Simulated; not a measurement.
# MgCl− (singlet): one geometry, many settings

Aim: run MgCl− (singlet) at one geometry under a spread of methods and options, and see what each costs and gives.

Method: the settings change from run to run; program: unnamed code, Gaussian basis.

34 further runs of the same task are left out: 12 for a known fault of the program, 8 that didn't finish, 14 set aside as unsound or not needed. Runs told in other sessions of the task aren't counted.

### 1 The geometry

The geometry is a PBE0/def2-TZVPD stationary point (not a proven minimum) of the parent state, kept for this charge and spin.

2 atoms, charge -1, spin multiplicity 1.

Atoms are counted from 1 here; the program's logs count them from 0.

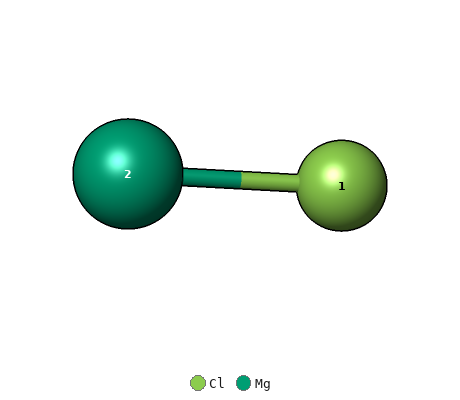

The structure; chlorine green, magnesium teal; atoms are numbered from 1 in the order of the file.

As a file:

```xyz
2
ClMg
Cl    0.0000    0.0000    0.0000
Mg    0.0000    0.0000    2.2967
```

### 2 MP2 on RHF/aug-cc-pVDZ

Input file in.yaml:

```yaml
crystal:
  periodic: [false, false, false]
  atoms:
    - {symbol: Cl, position_ang: [0.000000, 0.000000, 0.000000]}
    - {symbol: Mg, position_ang: [0.000000, 0.000000, 2.296700]}
basis:
  gaussian: {orbitals: aug-cc-pVDZ}
total_charge: -1
magnetization: {spin_polarized: false}
correlation: {method: mp2, electrons: valence}
output: {forces: true}
```

On the command line:

```
dft run in.yaml --threads 1 --pin off --events-out ev --progress --plain --max-ram 2393MiB
```

What it wrote:

```text
Functional definition: HF
  name "HF"
  cite "Fock, Z. Phys. 61, 126 (1930) doi:10.1007/BF01340294"
  parent pbe
  exchange = exact_x
  correlation = 0
529 factors; integrals over basis functions are off by at most 8.9e-4 eV
mean field evaluation 1: about -17937.5344 eV, gradient 1.1e1 eV
mean field evaluation 2: about -17937.5372 eV, gradient 1.1e1 eV
mean field evaluation 4: about -17938.0107 eV, gradient 7.1e-1 eV
mean field evaluation 8: about -17938.0179 eV, gradient 9.0e-4 eV
mean field -17938.01794457 eV, -659.2100006378 hartree, gradient 2.5e-6 eV, S^2 0.000000; 0 other end points of the search recorded, 0 dependent functions left out; unrestricted orbitals would lower it
6 core orbitals not correlated: weight in the atoms' cores, before any rotation towards them, 1.000 or more for the frozen orbitals, at most 0.000 for the correlated occupied ones
reference -17938.01794457 eV, -659.2100006378 hartree; 9, 9 occupied and 39, 39 virtual orbitals, 529 factors
second order -5.15660863 eV of doubles, -0.00000000 eV of singles
the calculation of the forces begins
mean field evaluation 16: about -17938.0158 eV, gradient 3.2e-2 eV
Total energy: -17943.17455320 eV, -659.3995025095 hartree
Atom 0 at     0.000000     0.000000     0.000000 Å, force    -0.000000     0.000000    -0.827525 eV/Å
Atom 1 at     0.000000     0.000000     2.296700 Å, force     0.000000     0.000000     0.827525 eV/Å
Dipole moment:    -0.000000    -0.000000    -0.897790 e Å
```

Wall time 0.84 s (1 thread of Arm Neoverse V1, shared host).

### 3 CISDTQ/STO-3G

Input file in.yaml:

```yaml
crystal:
  periodic: [false, false, false]
  atoms:
    - {symbol: Cl, position_ang: [0.000000, 0.000000, 0.000000]}
    - {symbol: Mg, position_ang: [0.000000, 0.000000, 2.296700]}
basis:
  gaussian: {orbitals: STO-3G}
total_charge: -1
correlation: {active_space: {ras: {orbitals: [9, 0, 3], electrons: 18, max_holes: 4, max_particles: 4}, fixed_orbitals: true}}
scf: {lower_state_search: full}
```

Same command.

What it wrote:

```text
Functional definition: HF
  name "HF"
  cite "Fock, Z. Phys. 61, 126 (1930) doi:10.1007/BF01340294"
  parent pbe
  exchange = exact_x
  correlation = 0
175 factors; integrals over basis functions are off by at most 1.7e-4 eV
mean field evaluation 1: about -17727.5730 eV, gradient 3.6e0 eV
mean field evaluation 2: about -17727.6000 eV, gradient 3.7e0 eV
mean field evaluation 4: about -17727.6971 eV, gradient 8.5e-2 eV
mean field evaluation 8: about -17727.6969 eV, gradient 1.1e-4 eV
mean field -17727.69693015 eV, -651.4808459183 hartree, gradient 1.5e-6 eV, S^2 0.000000; 0 other end points of the search recorded, 0 dependent functions left out
reference -17727.69693015 eV, -651.4808459183 hartree; 15, 15 occupied and 3, 3 virtual orbitals, 175 factors
state -17729.05219767 eV, -651.5306510813 hartree
Total energy: -17729.05219767 eV, -651.5306510813 hartree
```

Wall time 0.6 s (1 thread of Arm Neoverse V1, shared host).

From the report: 5,806 determinants.

### 4 MP2 on RHF/cc-pVTZ-DK

Input file in.yaml:

```yaml
crystal:
  periodic: [false, false, false]
  atoms:
    - {symbol: Cl, position_ang: [0.000000, 0.000000, 0.000000]}
    - {symbol: Mg, position_ang: [0.000000, 0.000000, 2.296700]}
basis:
  gaussian: {orbitals: cc-pVTZ-DK, fitting: {mean_field: def2-universal-jkfit}}
total_charge: -1
magnetization: {spin_polarized: false}
correlation: {method: mp2, electrons: all}
scf: {lower_state_search: light}
```

Same command.

What it wrote:

```text
Functional definition: HF
  name "HF"
  cite "Fock, Z. Phys. 61, 126 (1930) doi:10.1007/BF01340294"
  parent pbe
  exchange = exact_x
  correlation = 0
240 factors; integrals over basis functions are off by at most 3.2e-1 eV
mean field evaluation 1: about -17984.6390 eV, gradient 1.1e1 eV
mean field evaluation 2: about -17985.0043 eV, gradient 4.9e0 eV
mean field evaluation 4: about -17985.0609 eV, gradient 1.5e-1 eV
mean field -17985.06119572 eV, -660.9388082305 hartree, gradient 2.8e-6 eV, S^2 0.000000; 0 other end points of the search recorded, 0 dependent functions left out; unrestricted orbitals would lower it
mean field evaluation 8: about -17985.0261 eV, gradient 4.2e0 eV
reference -17985.06119572 eV, -660.9388082305 hartree; 15, 15 occupied and 53, 53 virtual orbitals, 240 factors
second order -7.68130746 eV of doubles, -0.00000000 eV of singles
Total energy: -17992.74250318 eV, -661.2210910730 hartree
Relativity: scalar
```

Run time: 0.27 s. Hardware: 1 thread of Arm Neoverse V1, shared host.

### 5 HF/def2-SVPD

Input file in.yaml:

```yaml
crystal:
  periodic: [false, false, false]
  atoms:
    - {symbol: Cl, position_ang: [0.000000, 0.000000, 0.000000]}
    - {symbol: Mg, position_ang: [0.000000, 0.000000, 2.296700]}
basis:
  gaussian: {orbitals: def2-SVPD}
total_charge: -1
magnetization: {spin_polarized: true, initial_magnetization: 0}
hamiltonian: {xc: hf, pseudopotentials: {relativity: none}}
output: {orbitals: {seedname: orbitals}}
```

The command is unchanged.

What it wrote:

```text
Functional definition: HF
  name "HF"
  cite "Fock, Z. Phys. 61, 126 (1930) doi:10.1007/BF01340294"
  parent pbe
  exchange = exact_x
  correlation = 0
403 factors; integrals over basis functions are off by at most 5.4e-4 eV
mean field evaluation 1: about -17931.5436 eV, gradient 7.9e0 eV
mean field evaluation 2: about -17931.6416 eV, gradient 7.5e0 eV
mean field evaluation 4: about -17932.0562 eV, gradient 4.9e-1 eV
mean field evaluation 8: about -17932.0652 eV, gradient 2.1e-3 eV
mean field evaluation 16: about -17932.0840 eV, gradient 2.2e-2 eV
mean field evaluation 32: about -17932.0652 eV, gradient 1.1e-2 eV
mean field evaluation 64: about -17931.9250 eV, gradient 3.3e0 eV
mean field -17932.08405360 eV, -658.9919341665 hartree, gradient 2.3e-5 eV, S^2 0.222747; 3 other end points of the search recorded, 0 dependent functions left out
reference -17932.08405360 eV, -658.9919341665 hartree; 15, 15 occupied and 33, 33 virtual orbitals, 403 factors
Total energy: -17932.08405360 eV, -658.9919341665 hartree
```

It took 0.78 s on 1 thread of Arm Neoverse V1, shared host.

From the report: ⟨S²⟩ of the determinant 0.223 (pure singlet: 0.00).

### 6 BCCD on RHF/cc-pVTZ

Input file in.yaml:

```yaml
crystal:
  periodic: [false, false, false]
  atoms:
    - {symbol: Cl, position_ang: [0.000000, 0.000000, 0.000000]}
    - {symbol: Mg, position_ang: [0.000000, 0.000000, 2.296700]}
basis:
  gaussian: {orbitals: cc-pVTZ, fitting: {mean_field: def2-universal-jkfit}}
total_charge: -1
magnetization: {spin_polarized: false}
correlation: {method: bccd, electrons: valence}
output: {forces: true}
```

Same command.

What it wrote (excerpt; [...] marks lines left out):

```text
Functional definition: HF
  name "HF"
  cite "Fock, Z. Phys. 61, 126 (1930) doi:10.1007/BF01340294"
  parent pbe
[...]
240 factors; integrals over basis functions are off by at most 3.2e-1 eV
[...]
mean field -17938.39686578 eV, -659.2239257352 hartree, gradient 2.7e-6 eV, S^2 0.000000; 0 other end points of the search recorded, 0 dependent functions left out; unrestricted orbitals would lower it
6 core orbitals not correlated: weight in the atoms' cores, before any rotation towards them, 1.000 or more for the frozen orbitals, at most 0.000 for the correlated occupied ones
reference -17938.39686578 eV, -659.2239257352 hartree; 9, 9 occupied and 53, 53 virtual orbitals, 240 factors
second order -6.76441222 eV of doubles, -0.00000000 eV of singles
cycle   1  -7.22849061 eV  change   -4.6e-1 eV  update   7.7e-2
[...]
cycle  10  -7.45620653 eV  change    4.5e-6 eV  update   3.0e-6
[...]
Total energy: -17945.85307231 eV, -659.4979362713 hartree
Atom 0 at     0.000000     0.000000     0.000000 Å, force    -0.000000    -0.000000    -0.451152 eV/Å
Atom 1 at     0.000000     0.000000     2.296700 Å, force     0.000000     0.000000     0.451152 eV/Å
Dipole moment:    -0.000000    -0.000000    -0.877536 e Å
```

Wall time 3 s (1 thread of Arm Neoverse V1, shared host).

From the report: correlation -7.4562 eV; largest double amplitude 0.09.

### 7 CCSDT on RHF/pcseg-2

Input file in.yaml:

```yaml
crystal:
  periodic: [false, false, false]
  atoms:
    - {symbol: Cl, position_ang: [0.000000, 0.000000, 0.000000]}
    - {symbol: Mg, position_ang: [0.000000, 0.000000, 2.296700]}
basis:
  gaussian: {orbitals: pcseg-2, point_charges: [{charge: -1.00, position_ang: [4.327, -0.811, -0.616]}]}
total_charge: -1
magnetization: {spin_polarized: false}
correlation: {method: ccsdt, electrons: outside_noble_gas}
```

The command is unchanged.

What it wrote (excerpt; [...] marks lines left out):

```text
Functional definition: HF
  name "HF"
  cite "Fock, Z. Phys. 61, 126 (1930) doi:10.1007/BF01340294"
  parent pbe
[...]
659 factors; integrals over basis functions are off by at most 1.4e-7 eV
[...]
mean field -17935.20049179 eV, -659.1064611578 hartree, gradient 1.8e-6 eV, S^2 0.000000; 0 other end points of the search recorded, 0 dependent functions left out; unrestricted orbitals would lower it
10 core orbitals not correlated: weight in the atoms' cores, before any rotation towards them, 1.000 or more for the frozen orbitals, at most 0.000 for the correlated occupied ones
reference -17935.20049179 eV, -659.1064611578 hartree; 5, 5 occupied and 38, 38 virtual orbitals, 659 factors
second order -5.66778580 eV of doubles, -0.00000000 eV of singles
cycle   1  -6.14323330 eV  change   -4.8e-1 eV  update   8.2e-2
[...]
cycle  13  -6.58191166 eV  change    1.1e-6 eV  update   4.1e-7
Total energy: -17941.78240345 eV, -659.3483419500 hartree
```

Wall time 7.5 s (1 thread of Arm Neoverse V1, shared host).

From the report: correlation -6.5819 eV; T1 0.014; largest double amplitude 0.15.

### 8 MP2 on RHF/def2-SVPD

Input file in.yaml:

```yaml
crystal:
  periodic: [false, false, false]
  atoms:
    - {symbol: Cl, position_ang: [0.000000, 0.000000, 0.000000]}
    - {symbol: Mg, position_ang: [0.000000, 0.000000, 2.296700]}
basis:
  gaussian: {orbitals: def2-SVPD}
total_charge: -1
magnetization: {spin_polarized: false}
hamiltonian: {pseudopotentials: {relativity: none}}
correlation: {method: mp2, electrons: valence}
scf: {lower_state_search: off}
output: {forces: true}
```

Launched as before.

What it wrote (excerpt; [...] marks lines left out):

```text
Functional definition: HF
  name "HF"
  cite "Fock, Z. Phys. 61, 126 (1930) doi:10.1007/BF01340294"
  parent pbe
[...]
403 factors; integrals over basis functions are off by at most 5.4e-4 eV
[...]
mean field -17932.06517055 eV, -658.9912402275 hartree, gradient 8.6e-6 eV, S^2 0.000000; 0 other end points of the search recorded, 0 dependent functions left out; unrestricted orbitals would lower it
6 core orbitals not correlated: weight in the atoms' cores, before any rotation towards them, 1.000 or more for the frozen orbitals, at most 0.000 for the correlated occupied ones
reference -17932.06517055 eV, -658.9912402275 hartree; 9, 9 occupied and 33, 33 virtual orbitals, 403 factors
second order -5.13069021 eV of doubles, -0.00000000 eV of singles
[...]
Total energy: -17937.19586077 eV, -659.1797896152 hartree
Atom 0 at     0.000000     0.000000     0.000000 Å, force    -0.000000     0.000000    -0.937027 eV/Å
Atom 1 at     0.000000     0.000000     2.296700 Å, force     0.000000    -0.000000     0.937027 eV/Å
Dipole moment:    -0.000000     0.000000    -0.846329 e Å
Checks for a lower state left out: starts, cluster_reference, orbital_swaps, neighbouring_geometries, increment
```

Run time: 0.42 s. Hardware: 1 thread of Arm Neoverse V1, shared host.

### 9 CCSD(T) on UHF/aug-cc-pVDZ

Input file in.yaml:

```yaml
crystal:
  periodic: [false, false, false]
  atoms:
    - {symbol: Cl, position_ang: [0.000000, 0.000000, 0.000000]}
    - {symbol: Mg, position_ang: [0.000000, 0.000000, 2.296700]}
basis:
  gaussian: {orbitals: aug-cc-pVDZ}
total_charge: -1
magnetization: {spin_polarized: true, initial_magnetization: 0}
correlation: {method: ccsd_t, electrons: valence}
scf: {lower_state_search: full}
```

The command is unchanged.

What it wrote (excerpt; [...] marks lines left out):

```text
Functional definition: HF
  name "HF"
  cite "Fock, Z. Phys. 61, 126 (1930) doi:10.1007/BF01340294"
  parent pbe
[...]
529 factors; integrals over basis functions are off by at most 8.9e-4 eV
[...]
mean field -17938.03166655 eV, -659.2105049112 hartree, gradient 2.5e-6 eV, S^2 0.196923; 13 other end points of the search recorded, 0 dependent functions left out
determinant -17938.03166655 eV, -659.2105049112 hartree, with singles and doubles -17943.73835845 eV, -659.4202219705 hartree
determinant -17936.83441306 eV, -659.1665066571 hartree, with singles and doubles -17941.97964457 eV, -659.3555904274 hartree
determinant -17936.63912088 eV, -659.1593298017 hartree, with singles and doubles -17941.63677402 eV, -659.3429901671 hartree
determinant -17936.05970159 eV, -659.1380365354 hartree, with singles and doubles -17941.26194706 eV, -659.3292155303 hartree
determinant -17935.36316230 eV, -659.1124391889 hartree, with singles and doubles -17940.94879338 eV, -659.3177073447 hartree
determinant -17938.01794457 eV, -659.2100006378 hartree, with singles and doubles -17943.74476411 eV, -659.4204573738 hartree
determinant -17938.03166655 eV, -659.2105049112 hartree, with singles and doubles -17943.74270729 eV, -659.4203817873 hartree
determinant -17938.01794457 eV, -659.2100006378 hartree, with singles and doubles -17943.74484414 eV, -659.4204603150 hartree
6 core orbitals not correlated: weight in the atoms' cores, before any rotation towards them, 1.000 or more for the frozen orbitals, at most 0.000 for the correlated occupied ones
reference -17938.01794457 eV, -659.2100006378 hartree; 9, 9 occupied and 39, 39 virtual orbitals, 529 factors
second order -5.15660864 eV of doubles, -0.00000000 eV of singles
cycle   1  -5.72690175 eV  change   -2.2e-6 eV  update   1.8e-6
perturbative correction -0.15591130 eV, -0.0057296348 hartree
Total energy: -17943.90075762 eV, -659.4261900298 hartree
```

Run time: 15 s. Hardware: 1 thread of Arm Neoverse V1, shared host.

From the report: ⟨S²⟩ of the determinant 0.000 (pure singlet: 0.00); correlation -5.8828 eV; T1 0.013; largest double amplitude 0.13.

### 10 CCSD(T) on RHF/aug-cc-pVDZ

Input file in.yaml:

```yaml
crystal:
  periodic: [false, false, false]
  atoms:
    - {symbol: Cl, position_ang: [0.000000, 0.000000, 0.000000]}
    - {symbol: Mg, position_ang: [0.000000, 0.000000, 2.296700]}
basis:
  gaussian: {orbitals: aug-cc-pVDZ}
total_charge: -1
magnetization: {spin_polarized: false}
correlation: {method: ccsd_t, electrons: all}
accuracy: high
scf: {lower_state_search: light}
output: {forces: true}
```

Launched as before.

What it wrote (excerpt; [...] marks lines left out):

```text
Functional definition: HF
  name "HF"
  cite "Fock, Z. Phys. 61, 126 (1930) doi:10.1007/BF01340294"
  parent pbe
[...]
990 factors; integrals over basis functions are off by at most 3.5e-9 eV
[...]
mean field -17938.01797163 eV, -659.2100016322 hartree, gradient 5.2e-8 eV, S^2 0.000000; 0 other end points of the search recorded, 0 dependent functions left out; unrestricted orbitals would lower it
reference -17938.01797163 eV, -659.2100016322 hartree; 15, 15 occupied and 39, 39 virtual orbitals, 990 factors
second order -5.34990548 eV of doubles, -0.00000000 eV of singles
cycle   1  -5.70152957 eV  change   -3.5e-1 eV  update   7.6e-2
[...]
cycle  23  -5.89446819 eV  change    2.0e-9 eV  update   2.4e-9
perturbative correction -0.16212439 eV, -0.0059579615 hartree
[...]
Total energy: -17944.07456422 eV, -659.4325773044 hartree
Atom 0 at     0.000000     0.000000     0.000000 Å, force     0.000000    -0.000000    -0.852626 eV/Å
Atom 1 at     0.000000     0.000000     2.296700 Å, force    -0.000000     0.000000     0.852626 eV/Å
Dipole moment:     0.000000     0.000000    -0.884901 e Å
```

Wall time 24 s (1 thread of Arm Neoverse V1, shared host); peak memory 0.29 GiB.

From the report: correlation -6.0566 eV; T1 0.010; largest double amplitude 0.13.

### 11 The runs in one table

```tsv
level	correlated	functions	energy (eV)	time
MP2 on RHF/aug-cc-pVDZ	valence	54	-17943.1746	0.84 s
CISDTQ/STO-3G	valence	18	-17729.0522	0.6 s
MP2 on RHF/cc-pVTZ-DK	all	68	-17992.7425	0.27 s
HF/def2-SVPD		48	-17932.0841	0.78 s
BCCD on RHF/cc-pVTZ	valence	68	-17945.8531	3 s
CCSDT on RHF/pcseg-2 (beside a point charge)	outside noble gas	53	-17941.7824	7.5 s
MP2 on RHF/def2-SVPD	valence	48	-17937.1959	0.42 s
CCSD(T) on UHF/aug-cc-pVDZ	valence	54	-17943.9008	15 s
CCSD(T) on RHF/aug-cc-pVDZ	all	54	-17944.0746	24 s
```

### 12 Results

| quantity | value |
| --- | --- |
| runs | 9 |
| quickest | MP2 on RHF/cc-pVTZ-DK, 0.27 s |
| slowest | CCSD(T) on RHF/aug-cc-pVDZ, 24 s |

In words: Total energies in different bases, with other cores or another treatment of relativity can't be set against each other. CCSD(T) on RHF/aug-cc-pVDZ took 89 times as long as MP2 on RHF/cc-pVTZ-DK; the jobs differ in more than the method.
